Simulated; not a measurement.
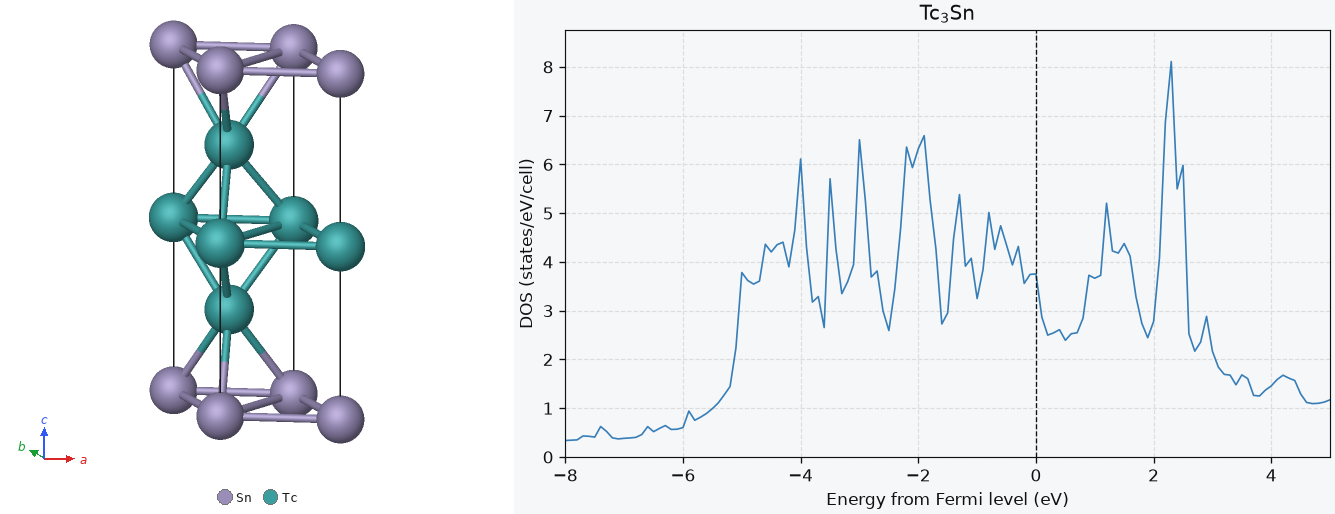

Density of states, beside the structure. Energies are counted from the Fermi level.

System: Tc₃Sn, space group P-6m2 (No. 187), 4 atoms in the cell.

```
Sn Tc
1.0
     2.94159    0.00000    0.00000
    -1.47079    2.54749    0.00000
     0.00000    0.00000    8.63345
Sn Tc
1 3
Direct
  0.00000 0.00000 0.00000
  0.33333 0.66667 0.73822
  0.33333 0.66667 0.26178
  0.00000 0.00000 0.50000
```

Method: r2SCAN+rVV10, built-in PAW earlier set, no spin polarisation, no spin-orbit coupling, 10×10×3 k mesh in the self-consistent step, 500 eV cutoff, Methfessel-Paxton smearing of 0.2 eV.

> Metal or insulator, and how many states lie at the Fermi level?

It is a metal. The density of states at the Fermi level is about 3.3 per eV and cell (mean within 0.25 eV), or 0.82 per atom.

The density of states comes from the program's own step for it, whose mesh and broadening can differ from those of the self-consistent step. Spin-orbit coupling is left out, which matters for Sn. The PAW data sets were made with another functional. The cell is at −8 GPa in this functional. The cell comes from a database of computed structures, and whether it is the stable form of this composition wasn't checked.

Run time: the run behind this (4 atoms in its input) took 20 s of wall time on 2 threads of Arm Neoverse V1, with a peak memory of 0.57 GiB. Launch command: `dft run input.yaml --threads 2 --pin off --max-ram 5632MiB --backend cpu --events-out ev --progress --plain --runs-dir out`. The host was shared with other jobs. The program was a development build.
